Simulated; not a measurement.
# How the atoms sit in NbH

NbH in the orthorhombic space group Cmme; a = 3.651 Å, b = 4.794 Å and c = 4.801 Å. The picture shows the structure after relaxing cell and atoms with PBE.

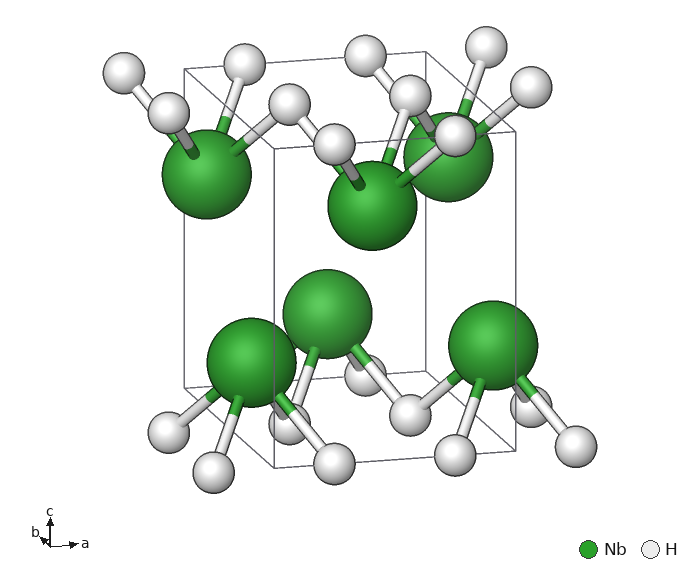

The frame is the conventional cell. Atoms beyond the cell are drawn where they complete the neighbours of those inside.

Each Nb has four H neighbours, 1.98 Å away. Each H is bound to four Nb. The bonds drawn link the atoms into layers; none run from one layer to the next.

The conventional cell holds 4 formula units in 84.0 Å³, which makes a density of 7.42 g/cm³. The run says nothing on whether this crystal structure is the stable one.

The run (cell relaxation, PBE, NbH, 4 atoms, k-mesh 13×13×8, cutoff 420 eV) took 21 s on 1 thread of Intel Xeon Platinum 8488C (Sapphire Rapids), shared host.
